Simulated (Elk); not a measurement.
## MgSe (Fm-3m): optical spectra by all-electron TDDFT kernels and BSE

Can a cheap TDDFT kernel stand in for the Bethe-Salpeter equation in MgSe (Fm-3m)?

Method: PBE with a scissors shift, linear response and BSE, all-electron APW+lo, in Elk 11.2.3 (patched build).

The database entry behind the starting cell differs from later determinations by our own check (0.1 to 0.3 % short, probably kX units), so it need not match the best structure at ambient conditions.

## Step 1: The structure

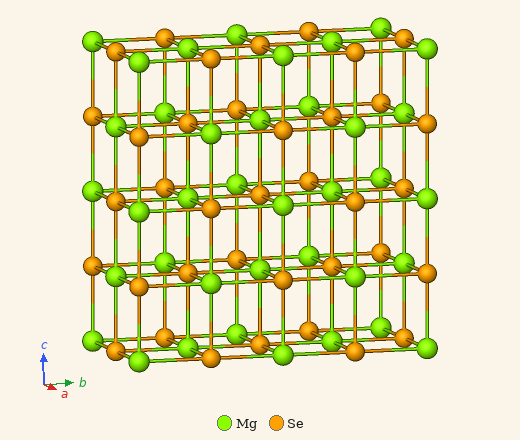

The starting structure, seen slightly off an axis (magnesium green, selenium orange). 1×2×2 cells are drawn. This picture shows the conventional cell, with its axes. Some periodic images of atoms are drawn too.

Structure file:

```cif
data_structure
_symmetry_space_group_name_H-M 'Fm-3m'
_symmetry_Int_Tables_number 225
_cell_length_a 5.4510
_cell_length_b 5.4510
_cell_length_c 5.4510
_cell_angle_alpha 90.000
_cell_angle_beta 90.000
_cell_angle_gamma 90.000
_cell_volume 161.97
loop_
_atom_site_label
_atom_site_type_symbol
_atom_site_symmetry_multiplicity
_atom_site_Wyckoff_symbol
_atom_site_fract_x
_atom_site_fract_y
_atom_site_fract_z
_atom_site_occupancy
Mg1 Mg 4 a 0.00000 0.00000 0.00000 1
Se1 Se 4 b 0.50000 0.00000 0.00000 1
```

The cell and positions come from the Crystallography Open Database and are kept as given unless a step says otherwise.

## Step 2: Ground state

Input file elk.in:

```
tasks
  0

xctype
  20

rgkmax
  8.5

gmaxvr
  18.0

lmaxapw
  10

lmaxo
  8

nxlo
  2

lorbcnd
  .true.

autolinengy
  .true.

tshift
  .false.

ngridk
  6 6 6

swidth
  0.0005

maxscl
  80

sppath
  './'

avec
  -0.0000000000 5.1504485527 5.1504485527
  5.1504485527 -0.0000000000 5.1504485527
  5.1504485527 5.1504485527 -0.0000000000

atoms
  2
  'Mg.in'
  1
  0.0000000000 0.0000000000 0.0000000000
  'Se.in'
  1
  0.5000000000 0.5000000000 0.5000000000
```

Started as:

```sh
$ OMP_NUM_THREADS=4 elk > log
```

Numbers of over 12 decimals in the logs are rounded to 6 here.

Output:

```text
┌─────────────────────────┐
│ Elk code version 11.2.3 │
└─────────────────────────┘

All units are atomic (Hartree, Bohr, etc.)

┌─────────────────────────────────────────────────┐
│ Ground-state run starting from atomic densities │
└─────────────────────────────────────────────────┘

Lattice vectors :
  -0.000000000       5.150448553       5.150448553
   5.150448553      -0.000000000       5.150448553
   5.150448553       5.150448553      -0.000000000

Reciprocal lattice vectors :
 -0.6099648645      0.6099648645      0.6099648645
  0.6099648645     -0.6099648645      0.6099648645
  0.6099648645      0.6099648645     -0.6099648645

Unit cell volume      :    273.2531367
Brillouin zone volume :   0.9077671220

Muffin-tin inner radius fraction :   0.1000000000E-01

Nuclei treated as point charges

Species : 1 (Mg)
 parameters loaded from : Mg.in
 name : magnesium
 nuclear charge    :   -12.00000000
 electronic charge :    12.00000000
 atomic mass :    44305.30466
 muffin-tin radius :    2.200000000
 number of radial points in muffin-tin :    793
 inner part over the whole radius :   0.9941530515E-02
 number on inner part of muffin-tin    :    552
 approximate nuclear radius :   0.5710277704E-04
 number of mesh points to nuclear radius :    241
 atomic positions (lattice), magnetic fields (Cartesian) :
  1 :   0.00000000  0.00000000  0.00000000    0.00000000  0.00000000  0.00000000

Species : 2 (Se)
 parameters loaded from : Se.in
 name : selenium
 nuclear charge    :   -34.00000000
 electronic charge :    34.00000000
 atomic mass :    143935.2749
 muffin-tin radius :    2.400000000
 number of radial points in muffin-tin :    993
 inner part over the whole radius :   0.9976188588E-02
 number on inner part of muffin-tin    :    703
 approximate nuclear radius :   0.7785908700E-04
 number of mesh points to nuclear radius :    342
 atomic positions (lattice), magnetic fields (Cartesian) :
  1 :   0.50000000  0.50000000  0.50000000    0.00000000  0.00000000  0.00000000

Total number of atoms per unit cell :    2
Total muffin-tin volume :    102.5080739
 ratio of muffin-tin to unit cell volume :   0.3751396055

Spin treatment :
 spin-unpolarised

Number of Bravais lattice symmetries :   48
Number of crystal symmetries         :   48
Crystal has inversion symmetry
Real symmetric eigensolver will be used

k-point grid :      6     6     6
k-point offset :    0.000000000       0.000000000       0.000000000
k-point set is reduced with full crystal symmetry group
Total number of k-points :       16

Muffin-tin radius times maximum |G+k| :    8.500000000
 using average radius
Maximum |G+k| for APW functions       :    3.695652174
Maximum (1/2)|G+k|²                   :    6.828922495
Maximum |G| for potential and density :    18.00000000
Constant for pseudocharge density :   11
 order of it for each species :   18  18
[...]
└─────────────────┘

Energies :
 Fermi                       :     0.56919376330186E-01
 sum of occupied eigenvalues :     -1516.5033531130
 electron kinetic            :      2689.5954145889
 core electron kinetic       :      2415.2928842738
 Coulomb                     :     -5215.9935831498
 Coulomb potential           :     -4063.7417369767
 nuclear-nuclear             :     -332.47311667598
 electron-nuclear            :     -5709.2623978400
 Hartree                     :      825.74193136615
 Madelung                    :     -3184.1227146614
 xc potential                :     -142.35703072522
 exchange                    :     -102.50787962939
 correlation                 :     -2.124729
 electron entropic           :    -0.10208529063251E-11
 total energy                :     -2631.0307767123

Difference between fixed linearisation and Fermi energies (dlefe) :  -0.1001448160

Density of states at Fermi energy :   0.1998976841E-06
 (states/Hartree/unit cell)

Estimated indirect band gap :   0.8868953946E-01
 from k-point 1 to k-point 13
Estimated direct band gap   :   0.1096827327
 at k-point 1

Charges :
 core                        :    20.00000000
 valence                     :    26.00000000
 interstitial                :    2.857390401
 muffin-tins (core leakage)
  species : 1 (Mg)
   atom 1                    :    10.38132618     ( -0.9828258385E-07)
  species : 2 (Se)
   atom 1                    :    32.76128342     (  0.5821876685E-04)
 total in muffin-tins        :    43.14260960
 total calculated charge     :    45.99993044
 total charge                :    46.00000000
 error                       :   0.6955564520E-04

[... loops left out ...]

┌──────────────────┐
│ Loop number : 15 │
└──────────────────┘

Energies :
 Fermi                       :     0.176290
 sum of occupied eigenvalues :     -1511.0909224959
 electron kinetic            :      2688.9710085982
 core electron kinetic       :      2414.9979836794
 Coulomb                     :     -5215.0615633379
 Coulomb potential           :     -4064.1573510757
 nuclear-nuclear             :     -332.47311667598
 electron-nuclear            :     -5706.8397282343
 Hartree                     :      824.25128157238
 Madelung                    :     -3182.9828878000
 xc potential                :     -135.90458001829
 exchange                    :     -102.44631655008
 correlation                 :     -2.125901
 electron entropic           :    -0.10216339106463E-11
 total energy                :     -2630.6627720071

Difference between fixed linearisation and Fermi energies (dlefe) :  -0.1077774467

Density of states at Fermi energy :   0.1998973570E-06
 (states/Hartree/unit cell)

Estimated indirect band gap :   0.6672752010E-01
 from k-point 1 to k-point 13
Estimated direct band gap   :   0.9566233383E-01
 at k-point 1

Charges :
 core                        :    20.00000000
 valence                     :    26.00000000
 interstitial                :    2.926461446
 muffin-tins (core leakage)
  species : 1 (Mg)
   atom 1                    :    10.42910486     ( -0.9828258740E-07)
  species : 2 (Se)
   atom 1                    :    32.64443369     (  0.5895287791E-04)
 total in muffin-tins        :    43.07353855
 total calculated charge     :    45.99993129
 total charge                :    46.00000000
 error                       :   0.6871341234E-04

┌──────────────────────────────┐
│ Self-consistent loop stopped │
└──────────────────────────────┘

Wrote STATE.OUT
```

The job ended after 7.3 s (4 threads of Arm Neoverse V2, shared host; peak memory 0.16 GiB).

Gap 1.82 eV, least direct gap 2.60 eV on this mesh.

## Step 3: TB09 potential

The TB09 potential is fitted to give wider gaps than a GGA at the cost of a density functional; the difference of the two least direct gaps sets the scissors shift.

Edit elk.in of step 2 so:

```diff
@@ -4,3 +4,3 @@
 xctype
-  20
+  100 208 12
 
@@ -18,9 +18,3 @@
 
-nxlo
-  2
-
 lorbcnd
-  .true.
-
-autolinengy
   .true.
@@ -37,3 +31,12 @@
 maxscl
-  80
+  35
+
+mixtype
+  3
+
+epspot
+  1.e-5
+
+epsengy
+  1.0
```

Started as:

```sh
$ OMP_NUM_THREADS=4 elk > log
```

Output:

```text
┌─────────────────────────┐
│ Elk code version 11.2.3 │
└─────────────────────────┘

All units are atomic (Hartree, Bohr, etc.)

┌─────────────────────────────────────────────────┐
│ Ground-state run starting from atomic densities │
└─────────────────────────────────────────────────┘

Lattice vectors :
  -0.000000000       5.150448553       5.150448553
   5.150448553      -0.000000000       5.150448553
   5.150448553       5.150448553      -0.000000000

Reciprocal lattice vectors :
 -0.6099648645      0.6099648645      0.6099648645
[...]
valence                     :    26.00000000
 interstitial                :    2.895341369
 muffin-tins (core leakage)
  species : 1 (Mg)
   atom 1                    :    10.36037653     ( -0.9828258873E-07)
  species : 2 (Se)
   atom 1                    :    32.74428210     (  0.5414415925E-04)
 total in muffin-tins        :    43.10465863
 total calculated charge     :    45.99993348
 total charge                :    46.00000000
 error                       :   0.6652022182E-04

Tran-Blaha '09 constant c :    1.216138814

┌──────────────────────────────┐
│ Self-consistent loop stopped │
└──────────────────────────────┘

Wrote STATE.OUT
[key lines of the parts left out:]
total energy                :     -2525.8893338784
```

Elapsed: 30 s, on 4 threads; peak memory 0.19 GiB.

Gap 2.90 eV, least direct gap 3.95 eV on this mesh. The potential's own target was not met, but the gap had settled. The shift taken is 1.350 eV.

## Step 4: Shifted mesh for spectra

Spectra converge faster on a mesh shifted off the symmetry points, so the states are solved again there.

Edit elk.in of step 3 so:

```diff
@@ -4,3 +4,3 @@
 xctype
-  100 208 12
+  20
 
@@ -18,3 +18,9 @@
 
+nxlo
+  2
+
 lorbcnd
+  .true.
+
+autolinengy
   .true.
@@ -25,3 +31,3 @@
 ngridk
-  6 6 6
+  4 4 4
 
@@ -31,12 +37,9 @@
 maxscl
-  35
+  80
 
-mixtype
-  3
+vkloff
+  0.05 0.15 0.25
 
-epspot
-  1.e-5
-
-epsengy
-  1.0
+nempty
+  10
```

Started as:

```sh
$ OMP_NUM_THREADS=4 elk > log
```

Output:

```text
┌─────────────────────────┐
│ Elk code version 11.2.3 │
└─────────────────────────┘

All units are atomic (Hartree, Bohr, etc.)

┌─────────────────────────────────────────────────┐
│ Ground-state run starting from atomic densities │
└─────────────────────────────────────────────────┘

Lattice vectors :
  -0.000000000       5.150448553       5.150448553
   5.150448553      -0.000000000       5.150448553
   5.150448553       5.150448553      -0.000000000

Reciprocal lattice vectors :
 -0.6099648645      0.6099648645      0.6099648645
[...]
Charges :
 core                        :    20.00000000
 valence                     :    26.00000000
 interstitial                :    2.922400242
 muffin-tins (core leakage)
  species : 1 (Mg)
   atom 1                    :    10.42744285     ( -0.9828258829E-07)
  species : 2 (Se)
   atom 1                    :    32.65015691     (  0.5898918930E-04)
 total in muffin-tins        :    43.07759976
 total calculated charge     :    45.99993115
 total charge                :    46.00000000
 error                       :   0.6884916987E-04

┌──────────────────────────────┐
│ Self-consistent loop stopped │
└──────────────────────────────┘

Wrote STATE.OUT
[key lines of the parts left out:]
total energy                :     -2630.6615033325
```

It took 18 s on 4 threads; peak memory 0.18 GiB; 62 s of CPU time.

Gap 1.94 eV, least direct gap 2.91 eV on this mesh.

## Step 5: Independent particles

The simplest spectrum: a sum over transitions, no local fields.

Edit elk.in of step 4 so:

```diff
@@ -1,3 +1,4 @@
 tasks
-  0
+  120
+  121
 
@@ -33,8 +34,2 @@
 
-swidth
-  0.0005
-
-maxscl
-  80
-
 vkloff
@@ -44,2 +39,20 @@
   10
+
+swidth
+  0.00551
+
+scissor
+  0.04963
+
+gmaxrf
+  2.5
+
+wplot
+  259 100 0
+  0.0 0.4760
+
+optcomp
+  1 1
+  2 2
+  3 3
```

Started as:

```sh
$ OMP_NUM_THREADS=4 elk > log
```

Output:

```text
┌─────────────────────────────────┐
│ Elk code version 11.2.3 started │
└─────────────────────────────────┘

Info(readinput): the functional depends on the density's gradient
 muffin-tin radial points multiplied by    2.00000
 (not where nrmtscf is given)

┌────────────────────┐
│ Current task : 120 │
└────────────────────┘

Info(genpmat): 1 of 64 k-points
Info(genpmat): 4 of 64 k-points
[... further progress lines ...]

Info(writepmat):
 momentum matrix elements written to file PMAT.OUT

┌────────────────────┐
│ Current task : 121 │
└────────────────────┘
Info(dielectric): 1 of 64 k-points
Info(dielectric): 2 of 64 k-points
[... further progress lines ...]

Info(dielectric):
 dielectric tensor written to EPSILON_ij.OUT
 optical conductivity written to SIGMA_ij.OUT
 for components
  i = 1, j = 1
  i = 2, j = 2
  i = 3, j = 3

┌──────────────────┐
│ Elk code stopped │
└──────────────────┘
```

The job ended after 1.5 s (4 threads; peak memory 0.12 GiB).

ε(0) = 6.78, tallest peak 26.2 at 6.00 eV.

## Step 6: RPA with local fields

Local fields come in through the Hartree kernel.

Edit elk.in of step 5 so:

```diff
@@ -1,4 +1,3 @@
 tasks
-  120
-  121
+  320
 
@@ -47,3 +46,3 @@
 gmaxrf
-  2.5
+  1.5
 
@@ -57,2 +56,5 @@
   3 3
+
+fxctype
+  1
```

Started as:

```sh
$ OMP_NUM_THREADS=4 elk > log
```

Output:

```text
┌─────────────────────────────────┐
│ Elk code version 11.2.3 started │
└─────────────────────────────────┘

Info(readinput): the functional depends on the density's gradient
 muffin-tin radial points multiplied by    2.00000
 (not where nrmtscf is given)

┌────────────────────┐
│ Current task : 320 │
└────────────────────┘
Info(tddftlr): 1 of 64 k-points
Info(tddftlr): 2 of 64 k-points
[... further progress lines ...]

Info(tddftlr):
 Dielectric tensor written to EPSILON_TDDFT_ij.OUT
 Inverse written to EPSINV_TDDFT_ij.OUT
 Macroscopic part written to EPSM_TDDFT_ij.OUT
 for components
  i = 1, j = 1
  i = 2, j = 2
  i = 3, j = 3

 Faraday angle parameters Δδ and Δβ written to FARADAY.OUT
 MOKE Kerr angle written to KERR_TDDFT.OUT
 Magnetic linear dichroism (MLD) spectrum written to MLD.OUT

 Note that the q-vector is zero and therefore the head of the
 tensor is a 3 × 3 matrix and the wings are 3 × ngrf matrices

┌──────────────────┐
│ Elk code stopped │
└──────────────────┘
```

The job ended after 4.3 s (4 threads; peak memory 0.12 GiB).

ε(0) = 6.05, tallest peak 21.8 at 6.00 eV.

## Step 7: Bootstrap kernel

The bootstrap kernel is long-ranged and tied to the screening, and can bind an exciton.

Edit elk.in of step 6 so:

```diff
@@ -58,3 +58,3 @@
 fxctype
-  1
+  210
```

Started as:

```sh
$ OMP_NUM_THREADS=4 elk > log
```

Output:

```text
┌─────────────────────────────────┐
│ Elk code version 11.2.3 started │
└─────────────────────────────────┘

Info(readinput): the functional depends on the density's gradient
 muffin-tin radial points multiplied by    2.00000
 (not where nrmtscf is given)

┌────────────────────┐
│ Current task : 320 │
└────────────────────┘
Info(tddftlr): 1 of 64 k-points
Info(tddftlr): 2 of 64 k-points
[... further progress lines ...]
Info(tddftlr): done 10 bootstrap iterations
 head of matrix v⁻¹⸍² f_xc v⁻¹⸍² :   0.1269975797
  multiplied by -4π gives α :   -1.595898654

Info(tddftlr):
 Dielectric tensor written to EPSILON_TDDFT_ij.OUT
 Inverse written to EPSINV_TDDFT_ij.OUT
 Macroscopic part written to EPSM_TDDFT_ij.OUT
 for components
  i = 1, j = 1
  i = 2, j = 2
  i = 3, j = 3

 Faraday angle parameters Δδ and Δβ written to FARADAY.OUT
 MOKE Kerr angle written to KERR_TDDFT.OUT
 Magnetic linear dichroism (MLD) spectrum written to MLD.OUT

 Note that the q-vector is zero and therefore the head of the
 tensor is a 3 × 3 matrix and the wings are 3 × ngrf matrices

┌──────────────────┐
│ Elk code stopped │
└──────────────────┘
```

Elapsed: 4.4 s, on 4 threads; peak memory 0.12 GiB; 16 s of CPU time.

ε(0) = 6.70, tallest peak 29.9 at 5.80 eV.

## Step 8: Adiabatic LDA kernel

A local kernel lacks the 1/q² term that binds excitons in a solid.

Edit elk.in of step 7 so:

```diff
@@ -58,3 +58,3 @@
 fxctype
-  210
+  3
```

Started as:

```sh
$ OMP_NUM_THREADS=4 elk > log
```

Output:

```text
┌─────────────────────────────────┐
│ Elk code version 11.2.3 started │
└─────────────────────────────────┘

Info(readinput): the functional depends on the density's gradient
 muffin-tin radial points multiplied by    2.00000
 (not where nrmtscf is given)

┌────────────────────┐
│ Current task : 320 │
└────────────────────┘
Info(tddftlr): 1 of 64 k-points
Info(tddftlr): 2 of 64 k-points
[... further progress lines ...]

Info(tddftlr):
 Dielectric tensor written to EPSILON_TDDFT_ij.OUT
 Inverse written to EPSINV_TDDFT_ij.OUT
 Macroscopic part written to EPSM_TDDFT_ij.OUT
 for components
  i = 1, j = 1
  i = 2, j = 2
  i = 3, j = 3

 Faraday angle parameters Δδ and Δβ written to FARADAY.OUT
 MOKE Kerr angle written to KERR_TDDFT.OUT
 Magnetic linear dichroism (MLD) spectrum written to MLD.OUT

 Note that the q-vector is zero and therefore the head of the
 tensor is a 3 × 3 matrix and the wings are 3 × ngrf matrices

┌──────────────────┐
│ Elk code stopped │
└──────────────────┘
```

It took 5.5 s on 4 threads; peak memory 0.12 GiB.

ε(0) = 6.19, tallest peak 22.5 at 6.00 eV.

## Step 9: Inverse dielectric matrix

The static inverse dielectric matrix screens the electron-hole attraction in the next steps.

Edit elk.in of step 8 so:

```diff
@@ -1,3 +1,3 @@
 tasks
-  320
+  180
 
@@ -46,3 +46,3 @@
 gmaxrf
-  1.5
+  2.5
 
@@ -56,5 +56,2 @@
   3 3
-
-fxctype
-  3
```

Started as:

```sh
$ OMP_NUM_THREADS=4 elk > log
```

Output:

```text
┌─────────────────────────────────┐
│ Elk code version 11.2.3 started │
└─────────────────────────────────┘

Info(readinput): the functional depends on the density's gradient
 muffin-tin radial points multiplied by    2.00000
 (not where nrmtscf is given)

┌────────────────────┐
│ Current task : 180 │
└────────────────────┘

Info(epsinv): 1 of 8 q-points
Info(epsinv): 2 of 8 q-points
[... further progress lines ...]

Info(writeepsinv):
 inverse RPA dielectric function, ϵ⁻¹(G,G',q,w), written to EPSINV.OUT

┌──────────────────┐
│ Elk code stopped │
└──────────────────┘
```

Wall time 51 s (4 threads); peak memory 0.12 GiB; 3.3 min of CPU time.

## Step 10: BSE

Light makes an electron and a hole together. The Bethe-Salpeter equation adds their screened attraction and their exchange, in a window of bands around the gap.

Edit elk.in of step 9 so:

```diff
@@ -1,3 +1,5 @@
 tasks
-  180
+  185
+  186
+  187
 
@@ -57,2 +59,8 @@
 
+nvbse
+  3
+
+ncbse
+  3
+
 sppath
```

Started as:

```sh
$ OMP_NUM_THREADS=4 elk > log
```

Output:

```text
┌─────────────────────────────────┐
│ Elk code version 11.2.3 started │
└─────────────────────────────────┘

Info(readinput): the functional depends on the density's gradient
 muffin-tin radial points multiplied by    2.00000
 (not where nrmtscf is given)

┌────────────────────┐
│ Current task : 185 │
└────────────────────┘

Info(writehmlbse): setting up BSE Hamiltonian matrix
Info(hmlxbse): 1 of 64 k-points
Info(hmlxbse): 2 of 64 k-points
[... further progress lines ...]

Info(writehmlbse): BSE Hamiltonian matrix written to HMLBSE.OUT

┌────────────────────┐
│ Current task : 186 │
└────────────────────┘
Info(writeevbse): diagonalising the BSE Hamiltonian matrix

Info(writeevbse):
 BSE eigenvectors and eigenvalues written to EVBSE.OUT
 BSE eigenvalues written to EIGVAL_BSE.OUT

┌────────────────────┐
│ Current task : 187 │
└────────────────────┘

Info(dielectric_bse):
 dielectric tensor written to EPSILON_BSE_ij.OUT
 for components
  i = 1, j = 1
  i = 2, j = 2
  i = 3, j = 3

┌──────────────────┐
│ Elk code stopped │
└──────────────────┘
```

Elapsed: 32 s, on 4 threads; peak memory 0.15 GiB; 2.3 min of CPU time.

ε(0) = 7.26, tallest peak 32.2 at 5.20 eV; lowest state 3.815 eV.

The ε₂, BSE has structure finer than the step of the table below, so its rows give means over 0.5 eV, whole bins alone (the curve runs from 0 to 12.9 eV). Peaks (eV: height): 3.85: 9.13, 5.20: 32.2.

Broadening 0.15 eV; scissors 1.35 eV from TB09; shifted mesh; transition window only; mean of xx, yy and zz. Limits: finite bands, cutoff and mesh; coarse k mesh; exciton not shown settled in the k mesh. Table of ε₂, BSE by photon energy; means over each step:

```
photon energy (eV)  ε₂, BSE
               0.5   0.0338
               1.0   0.0722
               1.5    0.122
               2.0    0.195
               2.5    0.325
               3.0    0.641
               3.5     2.69
               4.0     6.76
               4.5     8.24
               5.0     19.5
               5.5     20.3
               6.0     10.9
               6.5     6.88
               7.0     6.47
               7.5     5.28
               8.0     5.66
               8.5     5.66
               9.0     3.30
               9.5     1.96
              10.0     2.00
              10.5     1.47
              11.0     1.38
              11.5    0.893
              12.0    0.577
              12.5    0.275
```

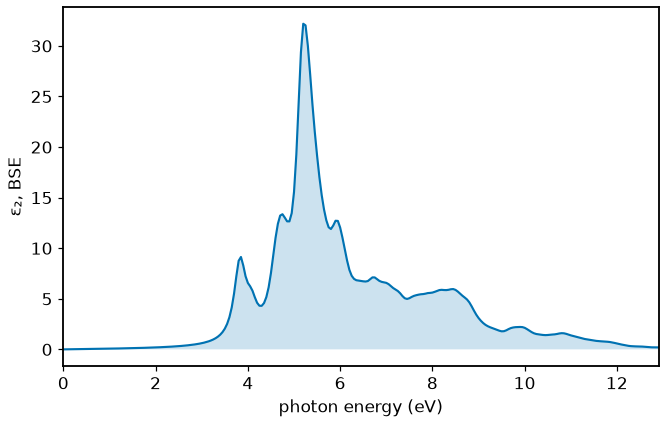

ε₂, BSE, plotted against photon energy.

[end of part 1 of 2]

[Paths, hosts, dates, memory and timing lines, banners, echoed tables and standing remarks are left out of the program output.]

[Logs are printed without paths, hosts, clocks, repeated set-up lines and the standing remarks that a program may print on its own settings, such as how far it seeks lower states.]

[Runs of the session that timed out or met a known fault of the program may be left out.]

[Hosts, paths, dates, database ids (printed as entryN), source tags and the programs' standing remarks are cut or masked in the printed files.]
